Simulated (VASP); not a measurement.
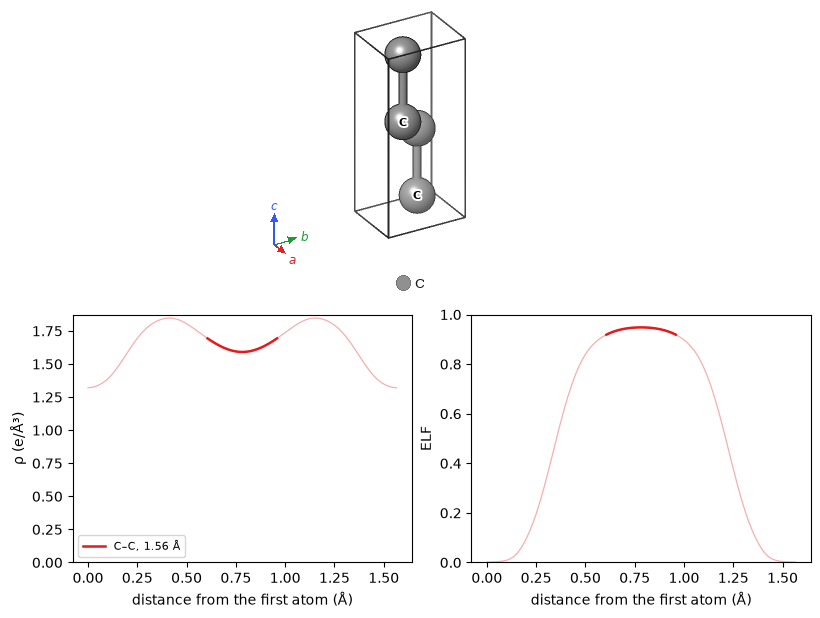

Figure 1: C. Valence electron density and ELF along straight lines between neighbouring atoms. Thin, pale parts lie inside the atomic spheres. The structure is drawn too.

Space group P6₃/mmc; computed pressure about −19 GPa in this cell.

Computed with Kohn-Sham DFT of a periodic cell, r2SCAN with D3(BJ), VASP PAW PBE potentials, recommended in VASP.

Core electrons are frozen (PAW), and the valence fields are smoothed inside the atomic spheres.

```
CELL_PARAMETERS angstrom
2.55529 0.00000 0.00000
-1.27764 2.21295 0.00000
0.00000 0.00000 4.17280
ATOMIC_POSITIONS crystal
C 0.66667 0.33333 0.93750
C 0.33333 0.66667 0.43750
C 0.66667 0.33333 0.56250
C 0.33333 0.66667 0.06250
```

> What kind of bonding do the profiles show?

C–C (1.56 Å): ρ at the midpoint is about 1.6 e/Å³; the ELF peaks at about 0.95 between the atoms, as expected for a covalent bond.

Time and hardware: the r2SCAN+D3(BJ) single point behind this (4 atoms in its input) took 60 s of wall time on one MPI rank of AMD EPYC 9R45 (Zen 5). Command: `mpirun -np 1 vasp_std > vasp.out`. The host was shared with other jobs, which can slow a run.
